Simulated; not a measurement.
**V_O (site 2) in B2O3 (Cmc2_1): charge-transition levels and formation energies**

Charge states of V_O (site 2) in B2O3 (Cmc2_1), set against the band edges. Model: a cell of 40 host atoms with 1 O taken out.

Method: place-levels on HSE06 runs: charge-transition levels and formation energies with image-charge correction and potential alignment at the atomic sites.

## (1) Set-up

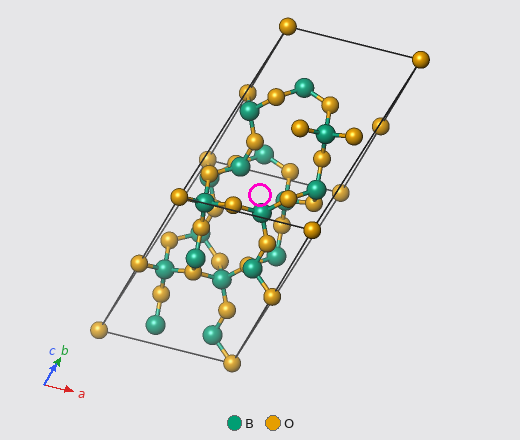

Start, viewed from a free direction; boron teal, oxygen orange. A ring marks the centre wherever it is empty. Bonds to atoms that aren't drawn are left out. Some periodic images of atoms are drawn too.

The cell holds 39 atoms: 16 B and 23 O. Cell: a = 6.203 Å, b = 8.851 Å, c = 9.090 Å, α = 40.4°, β = 67.7°, γ = 71.9°. It derives from B2O3 (space group Cmc2_1). Nearest the centre at fractional (0.371, 0.711, 0.499): B3 at 1.50 Å, B10 at 1.51 Å, B6 at 1.51 Å, O22 at 2.37 Å, O38 at 2.39 Å, O37 at 2.39 Å, O35 at 2.40 Å, O32 at 2.40 Å.

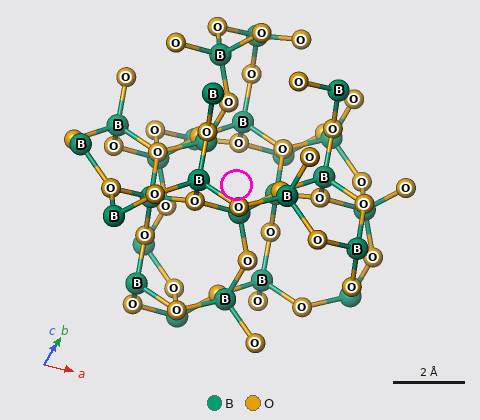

The atoms within 5 Å of the centre. A ring marks the centre wherever it is empty.

The host's dielectric constants go in as inputs: (3.12, 2.97, 3.02) for the electrons alone, (6.32, 6.24, 6.26) with the ions, from a response run on this crystal (DFPT, PBEsol) at that run's own cell.

The cell's shortest repeat is 6.2 Å.

## (2) Charge states

Levels follow from differences of total energies between charge states.

The cell holds 1 electron fewer than the neutral one, with a uniform background that keeps it neutral on the whole. The electron count is odd, so at least one spin is unpaired; this run locks the moment at 1 μB.

One of the inputs; charge, spin and start change from state to state.

Contents of qp1_M1.ideal/input.yaml:

```yaml
crystal:
  lattice:
    - [0.0, -4.62425029, -4.13440522]
    - [7.82613652, 0.0, -4.13440522]
    - [7.82613652, -4.62425029, 0.0]
  atoms:
    - { symbol: B, position: [0.05418, 0.378129, 0.287008] }
    - { symbol: B, position: [0.05418, 0.378129, 0.787008] }
    - { symbol: B, position: [0.55418, 0.878129, 0.287008] }
    - { symbol: B, position: [0.55418, 0.878129, 0.787008] }
    - { symbol: B, position: [0.128129, 0.80418, 0.030683] }
    - { symbol: B, position: [0.128129, 0.80418, 0.530683] }
    - { symbol: B, position: [0.628129, 0.30418, 0.030683] }
    - { symbol: B, position: [0.628129, 0.30418, 0.530683] }
    - { symbol: B, position: [0.462992, 0.469317, 0.19582] }
    - { symbol: B, position: [0.462992, 0.469317, 0.69582] }
    - { symbol: B, position: [0.962992, 0.969317, 0.19582] }
    - { symbol: B, position: [0.962992, 0.969317, 0.69582] }
    - { symbol: B, position: [0.219317, 0.212992, 0.121871] }
    - { symbol: B, position: [0.219317, 0.212992, 0.621871] }
    - { symbol: B, position: [0.719317, 0.712992, 0.121871] }
    - { symbol: B, position: [0.719317, 0.712992, 0.621871] }
    - { symbol: O, position: [0.127588, 0.372402, 0.127598] }
    - { symbol: O, position: [0.127588, 0.372402, 0.627598] }
    - { symbol: O, position: [0.627588, 0.872402, 0.127598] }
    - { symbol: O, position: [0.627588, 0.872402, 0.627598] }
    - { symbol: O, position: [0.122402, 0.877588, 0.122412] }
    - { symbol: O, position: [0.122402, 0.877588, 0.622412] }
    - { symbol: O, position: [0.622402, 0.377588, 0.122412] }
    - { symbol: O, position: [0.622402, 0.377588, 0.622412] }
    - { symbol: O, position: [0.460547, 0.120849, 0.169746] }
    - { symbol: O, position: [0.460547, 0.120849, 0.669746] }
    - { symbol: O, position: [0.960547, 0.620849, 0.169746] }
    - { symbol: O, position: [0.960547, 0.620849, 0.669746] }
    - { symbol: O, position: [0.370849, 0.710547, 0.498859] }
    - { symbol: O, position: [0.370849, 0.710547, 0.998859] }
    - { symbol: O, position: [0.870849, 0.210547, 0.498859] }
    - { symbol: O, position: [0.870849, 0.210547, 0.998859] }
    - { symbol: O, position: [0.080254, 0.001141, 0.289453] }
    - { symbol: O, position: [0.080254, 0.001141, 0.789453] }
    - { symbol: O, position: [0.580254, 0.501141, 0.289453] }
    - { symbol: O, position: [0.580254, 0.501141, 0.789453] }
    - { symbol: O, position: [0.251141, 0.330254, 0.379151] }
    - { symbol: O, position: [0.251141, 0.330254, 0.879151] }
    - { symbol: O, position: [0.751141, 0.830254, 0.379151] }
    - { symbol: O, position: [0.751141, 0.830254, 0.879151] }
  supercell: [1, 1, 1]
  defects: [{ vacancy: 28 }]
total_charge: 1
basis:
  ecutwfc: 420
  xc_grid: 2
hamiltonian:
  xc: pbesol
kpoints:
  mp_grid: { grid: [1, 1, 1] }
magnetization:
  spin_polarized: true
  initial_magnetization: 1
  spin_locking: { lock_magnetization: hard }
scf:
  occupations: { method: fermi_dirac, width: 0.01 }
  max_iter: 80
output:
  forces: true
  charged_corrections:
    epsilon: [3.12, 2.97, 3.02]
    static_epsilon: [6.32, 6.24, 6.26]
    defect_position: [0.370849, 0.710547, 0.498859]
  eigenvalues: true
checkpoint:
  write: "../qp1_M1.ideal.run"
  compress: false
  write_wavefunctions: false
  write_every: 100000
```

Command:

```sh
$ dft run input.yaml --threads 4 --pin off --max-ram 9420MiB --backend cpu --events-out ev --progress --plain --runs-dir out
```

Exact exchange opens the gap and lessens the self-interaction that spreads bound carriers; this run is a single point, since a relaxation would cost many times more.

The run of this state that the levels use, under HSE06:

Contents of qp1_M1.hyb/input.yaml:

```yaml
crystal:
  checkpoint: "../qp1_M1.relax.run"
  host: checkpoint
total_charge: 1
basis:
  ecutwfc: 420
  xc_grid: 2
hamiltonian:
  xc: hse06
kpoints:
  mp_grid: { grid: [1, 1, 1] }
magnetization:
  spin_polarized: true
  initial_magnetization: 1
  spin_locking: { lock_magnetization: hard }
scf:
  occupations: { method: fixed }
  max_iter: 80
output:
  forces: true
  charged_corrections:
    epsilon: [3.12, 2.97, 3.02]
    static_epsilon: [6.32, 6.24, 6.26]
    defect_position: [0.370849, 0.710547, 0.498859]
  eigenvalues: true
  eigenstates: { localisation: true }
  populations: true
  efg: {}
  write_density: true
  write_potential: true
  volumetric_format: npy
checkpoint:
  read: "../qp1_M1.relax.run"
  write: "../qp1_M1.hyb.run"
  compress: false
  write_wavefunctions: false
  write_every: 100000
```

First single points under PBEsol at the zone centre alone; times on 4 threads of Arm Neoverse V1, shared host:

| charge | moment (μB) | occupations | outcome | time |
| --- | --- | --- | --- | --- |
| 0 | 0 | fermi-dirac | converged | 2.8 s |
| +1 | 1 | fermi-dirac | converged | 4.5 s |
| +2 | 0 | fermi-dirac | converged | 2.7 s |

Relaxations under PBEsol at the zone centre alone; times on 4 threads of Arm Neoverse V1, shared host:

| charge | moment (μB) | occupations | outcome | steps | largest displacement against the far atoms (Å) | time |
| --- | --- | --- | --- | --- | --- | --- |
| 0 | 0 | fixed | converged | 8 | 0.17 | 10 s |
| +1 | 1 | fixed | converged | 7 | 0.21 | 18 s |
| +2 | 0 | fixed | converged | 7 | 0.47 | 9.5 s |

Single points under HSE06 at the zone centre alone; times on 4 threads of Arm Neoverse V1, shared host:

| charge | moment (μB) | occupations | outcome | time |
| --- | --- | --- | --- | --- |
| 0 | 0 | fixed | converged | 18 s |
| +1 | 1 | fixed | converged | 50 s |
| +2 | 0 | fixed | converged | 18 s |

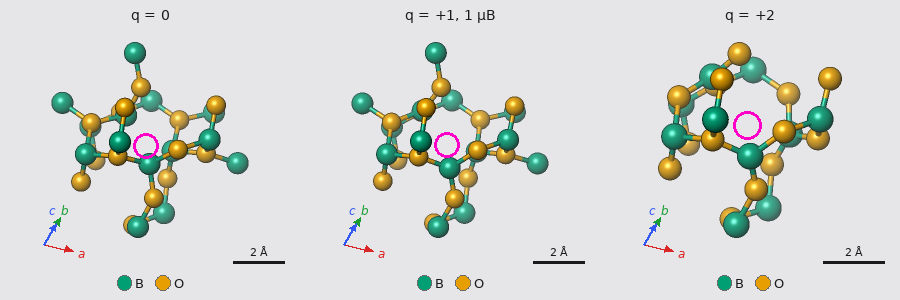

The structures near the centre after relaxation with PBEsol, by charge. A ring marks the centre wherever it is empty.

Distances (Å) from the ideal centre to the nearest atoms after relaxation with PBEsol:

| charge | moment (μB) | 1. | 2. | 3. | 4. | 5. | 6. |
| --- | --- | --- | --- | --- | --- | --- | --- |
| 0 | 0 | B 1.37 | B 1.41 | B 1.45 | O 2.29 | O 2.31 | O 2.32 |
| +1 | 1 | B 1.58 | B 1.71 | B 1.72 | O 2.35 | O 2.36 | O 2.36 |
| +2 | 0 | B 1.85 | B 1.95 | B 1.98 | O 2.34 | O 2.34 | O 2.36 |

## (3) place-levels, PBEsol, the zone centre alone

Contents of levels.relax.yaml:

```yaml
host:
  run: host.relax.run
states: [q0.relax.run, qp1_M1.relax.run, qp2.relax.run]
chemical_potentials:
  O:
    energy: -558.282649
    dataset: "<sha256 of the dataset>"
```

Command:

```sh
$ dft place-levels levels.relax.yaml -- --threads 4 --pin off --max-ram 9420MiB
```

Numbers of over 12 decimals in the logs are rounded to 6 here.

Log:

```text
(+2/+1) 2.458 eV above the valence edge, 5.948 eV under the conduction edge; not on the lower envelope
(+1/0) 1.849 eV above the valence edge, 6.556 eV under the conduction edge; not on the lower envelope
(+2/0) 2.153 eV above the valence edge, 6.252 eV under the conduction edge: charges between them are lowest nowhere
formation energy of charge +2: +2.356 eV with the Fermi level at the valence edge
formation energy of charge +1: +4.814 eV with the Fermi level at the valence edge
formation energy of charge 0: +6.663 eV with the Fermi level at the valence edge
  edges by pbesol, gap 8.405 eV; the host is sampled to repeats of 6.20 Å
[... the lines on each state left out ...]
```

Run time: 0.11 s. Hardware: 4 threads of Arm Neoverse V1, shared host.

Under PBEsol the gap is 8.41 eV, (+2/+1) 2.46, (+1/0) 1.85 eV; the steps are inverted, so the lowest state changes at (+2/0) 2.15 eV.

## (4) Placing the levels, PBEsol, one point at (¼, ¼, ¼)

The energy is taken again at one point at (¼, ¼, ¼), on the same structure.

qp1_M1.quarter/input.yaml, as its differences from qp1_M1.hyb/input.yaml of step 2:

```diff
@@ -8,5 +8,5 @@
 hamiltonian:
-  xc: hse06
+  xc: pbesol
 kpoints:
-  mp_grid: { grid: [1, 1, 1] }
+  mp_grid: { grid: [1, 1, 1], shift: [0.25, 0.25, 0.25] }
 magnetization:
@@ -33,3 +33,3 @@
   read: "../qp1_M1.relax.run"
-  write: "../qp1_M1.hyb.run"
+  write: "../qp1_M1.quarter.run"
   compress: false
```

Run time: 12 s. Hardware: 4 threads; peak memory 0.76 GiB; 41 s of CPU time.

Contents of levels.quarter.yaml:

```yaml
host:
  run: host.quarter.run
states: [q0.quarter.run, qp1_M1.quarter.run, qp2.quarter.run]
geometry_from:
  q0.quarter.run: q0.relax.run
  qp1_M1.quarter.run: qp1_M1.relax.run
  qp2.quarter.run: qp2.relax.run
  host.quarter.run: host.relax.run
chemical_potentials:
  O:
    energy: -558.282649
    dataset: "<sha256 of the dataset>"
```

Command:

```sh
$ dft place-levels levels.quarter.yaml -- --threads 4 --pin off --max-ram 9420MiB
```

Log:

```text
[...]
formation energy of charge +2: +2.298 eV with the Fermi level at the valence edge
formation energy of charge +1: +4.860 eV with the Fermi level at the valence edge
formation energy of charge 0: +6.827 eV with the Fermi level at the valence edge
  edges by pbesol, gap 8.413 eV; the host is sampled to repeats of 6.20 Å
[... the lines on each state left out ...]
```

Wall time 0.19 s (4 threads).

Under PBEsol the gap is 8.41 eV, (+2/+1) 2.56, (+1/0) 1.97 eV; the steps are inverted, so the lowest state changes at (+2/0) 2.26 eV; the stage before (PBEsol, at other k-points) gave a gap of 8.41 eV and levels within 0.12 eV of these.

## (5) Levels against the band edges, PBEsol, a 2×2×2 shifted mesh

The energy is taken again at a 2×2×2 shifted mesh, on the same structure.

Contents of qp1_M1.mesh/input.yaml:

```yaml
crystal:
  checkpoint: "../qp1_M1.relax.run"
  host: checkpoint
total_charge: 1
basis:
  ecutwfc: 420
  xc_grid: 2
hamiltonian:
  xc: pbesol
kpoints:
  mp_grid: { grid: [2, 2, 2], shift: [0.5, 0.5, 0.5] }
magnetization:
  spin_polarized: true
  initial_magnetization: 1
  spin_locking: { lock_magnetization: hard }
scf:
  occupations: { method: fixed }
  max_iter: 80
output:
  forces: true
  charged_corrections:
    epsilon: [3.12, 2.97, 3.02]
    static_epsilon: [6.32, 6.24, 6.26]
    defect_position: [0.370849, 0.710547, 0.498859]
  eigenvalues: true
checkpoint:
  read: "../qp1_M1.relax.run"
  write: "../qp1_M1.mesh.run"
  compress: false
  write_wavefunctions: false
  write_every: 100000
```

The job ended after 20 s (4 threads; peak memory 1.1 GiB).

Contents of levels.mesh.yaml:

```yaml
host:
  run: host.mesh.run
states: [q0.mesh.run, qp1_M1.mesh.run, qp2.mesh.run]
geometry_from:
  q0.mesh.run: q0.relax.run
  qp1_M1.mesh.run: qp1_M1.relax.run
  qp2.mesh.run: qp2.relax.run
  host.mesh.run: host.relax.run
chemical_potentials:
  O:
    energy: -558.282649
    dataset: "<sha256 of the dataset>"
```

Command:

```sh
$ dft place-levels levels.mesh.yaml -- --threads 4 --pin off --max-ram 9420MiB
```

Log:

```text
[...]
formation energy of charge +2: +2.253 eV with the Fermi level at the valence edge
formation energy of charge +1: +4.867 eV with the Fermi level at the valence edge
formation energy of charge 0: +6.926 eV with the Fermi level at the valence edge
  edges by pbesol, gap 8.419 eV; the host is sampled to repeats of 12.41 Å
[... the lines on each state left out ...]
```

Elapsed: 0.19 s, on 4 threads.

Under PBEsol the gap is 8.42 eV, (+2/+1) 2.61, (+1/0) 2.06 eV; the steps are inverted, so the lowest state changes at (+2/0) 2.34 eV; the stage before (PBEsol, at other k-points) gave a gap of 8.41 eV and levels within 0.09 eV of these.

## (6) A changed set-up

In this try the input is made faulty on purpose, to show what that does.

Another version of the file is tried.

levels.mesh.try.yaml is levels.mesh.yaml with these lines changed:

```diff
-  run: host.mesh.run
+  run: q0.mesh.run
-  host.mesh.run: host.relax.run
```

Command:

```sh
$ dft place-levels levels.mesh.try.yaml -- --threads 4 --pin off --max-ram 9420MiB
```

Log:

```text
Error: states: the alignment at the far atoms does not stand for every charged run (states[1] (qp1_M1.mesh.run): the host's input states another crystal for its own host (crystal.defects, crystal.host), or one that it stands over 0.0002 Å off (half a bond, [...]
```

Wall time 0.16 s (4 threads of Arm Neoverse V1, shared host).

The change: a defect cell named as host.

No levels were formed: the file was rejected.

## (7) Levels against the band edges, PBEsol, a 2×2×2 Γ-centred mesh

The energy is taken again at a 2×2×2 Γ-centred mesh, on the same structure.

qp1_M1.mesh0/input.yaml, as its differences from qp1_M1.mesh/input.yaml of step 5:

```diff
@@ -10,3 +10,3 @@
 kpoints:
-  mp_grid: { grid: [2, 2, 2], shift: [0.5, 0.5, 0.5] }
+  mp_grid: { grid: [2, 2, 2] }
 magnetization:
@@ -27,3 +27,3 @@
   read: "../qp1_M1.relax.run"
-  write: "../qp1_M1.mesh.run"
+  write: "../qp1_M1.mesh0.run"
   compress: false
```

Wall time 18 s (4 threads); peak memory 1.4 GiB.

Contents of levels.mesh0.yaml:

```yaml
host:
  run: host.mesh0.run
states: [q0.mesh0.run, qp1_M1.mesh0.run, qp2.mesh0.run]
geometry_from:
  q0.mesh0.run: q0.relax.run
  qp1_M1.mesh0.run: qp1_M1.relax.run
  qp2.mesh0.run: qp2.relax.run
  host.mesh0.run: host.relax.run
chemical_potentials:
  O:
    energy: -558.282649
    dataset: "<sha256 of the dataset>"
```

Command:

```sh
$ dft place-levels levels.mesh0.yaml -- --threads 4 --pin off --max-ram 9420MiB
```

Log:

```text
[...]
formation energy of charge +2: +2.255 eV with the Fermi level at the valence edge
formation energy of charge +1: +4.867 eV with the Fermi level at the valence edge
formation energy of charge 0: +6.925 eV with the Fermi level at the valence edge
  edges by pbesol, gap 8.419 eV; the host is sampled to repeats of 12.41 Å
[... the lines on each state left out ...]
```

Elapsed: 0.2 s, on 4 threads.

Under PBEsol the gap is 8.42 eV, (+2/+1) 2.61, (+1/0) 2.06 eV; the steps are inverted, so the lowest state changes at (+2/0) 2.34 eV.

## (8) Levels against the band edges, PBEsol, a 3×3×3 Γ-centred mesh

The energy is taken again at a 3×3×3 Γ-centred mesh, on the same structure.

qp1_M1.mesh3/input.yaml, as its differences from qp1_M1.mesh0/input.yaml of step 7:

```diff
@@ -10,3 +10,3 @@
 kpoints:
-  mp_grid: { grid: [2, 2, 2] }
+  mp_grid: { grid: [3, 3, 3] }
 magnetization:
@@ -27,3 +27,3 @@
   read: "../qp1_M1.relax.run"
-  write: "../qp1_M1.mesh0.run"
+  write: "../qp1_M1.mesh3.run"
   compress: false
```

Run time: 62 s. Hardware: 4 threads; peak memory 1.6 GiB; 4 min of CPU time.

Contents of levels.mesh3.yaml:

```yaml
host:
  run: host.mesh3.run
states: [q0.mesh3.run, qp1_M1.mesh3.run, qp2.mesh3.run]
geometry_from:
  q0.mesh3.run: q0.relax.run
  qp1_M1.mesh3.run: qp1_M1.relax.run
  qp2.mesh3.run: qp2.relax.run
  host.mesh3.run: host.relax.run
chemical_potentials:
  O:
    energy: -558.282649
    dataset: "<sha256 of the dataset>"
```

Command:

```sh
$ dft place-levels levels.mesh3.yaml -- --threads 4 --pin off --max-ram 9420MiB
```

Log:

```text
[...]
formation energy of charge +2: +2.253 eV with the Fermi level at the valence edge
formation energy of charge +1: +4.867 eV with the Fermi level at the valence edge
formation energy of charge 0: +6.926 eV with the Fermi level at the valence edge
  edges by pbesol, gap 8.419 eV; the host is sampled to repeats of 18.61 Å
[... the lines on each state left out ...]
```

Elapsed: 0.22 s, on 4 threads.

Under PBEsol the gap is 8.42 eV, (+2/+1) 2.61, (+1/0) 2.06 eV; the steps are inverted, so the lowest state changes at (+2/0) 2.34 eV; the stage before (PBEsol, at other k-points) gave a gap of 8.42 eV and levels within 0.00 eV of these.

## (9) A changed set-up

The levels are placed again with one choice changed, to see how much they rest on it.

levels.mesh3.try.yaml is levels.mesh3.yaml with these lines changed:

```diff
+epsilon: 500.0
+static_epsilon: 500.0
```

Command:

```sh
$ dft place-levels levels.mesh3.try.yaml -- --threads 4 --pin off --max-ram 9420MiB
```

Log:

```text
[...]
formation energy of charge +2: +1.119 eV with the Fermi level at the valence edge
formation energy of charge +1: +4.584 eV with the Fermi level at the valence edge
formation energy of charge 0: +6.926 eV with the Fermi level at the valence edge
  edges by pbesol, gap 8.419 eV; the host is sampled to repeats of 18.61 Å
[... the lines on each state left out ...]
```

Run time: 0.21 s. Hardware: 4 threads of Arm Neoverse V1, shared host.

The change: a very large dielectric constant, which removes the point-charge term and changes the alignment.

Levels in eV above the valence top; the changed ones are not the defect's:

|  | gap (eV) | (+2/+1) | (+1/0) |
| --- | --- | --- | --- |
| changed | 8.42 | 3.46 | 2.34 |
| as set up | 8.42 | 2.61 | 2.06 |

The largest shift is 0.85 eV.

[end of part 1 of 2]

[Logs are printed without paths, hosts, clocks, repeated set-up lines and the standing remarks that a program may print on its own settings, such as how far it seeks lower states.]

[Hosts, paths, dates, database ids (printed as entryN), source tags and the programs' standing remarks are cut or masked in the printed files.]

[Where a table of states has a column of steps, it counts the stored structures, which are thinned; the runs took as many ionic steps or more.]

[A defect's name tells the site on which it was built; relaxed atoms can leave that site.]

[For some hosts the program warned that the k-mesh of the response run may be too coarse for force constants and the static dielectric constant; such warnings are not shown here.]
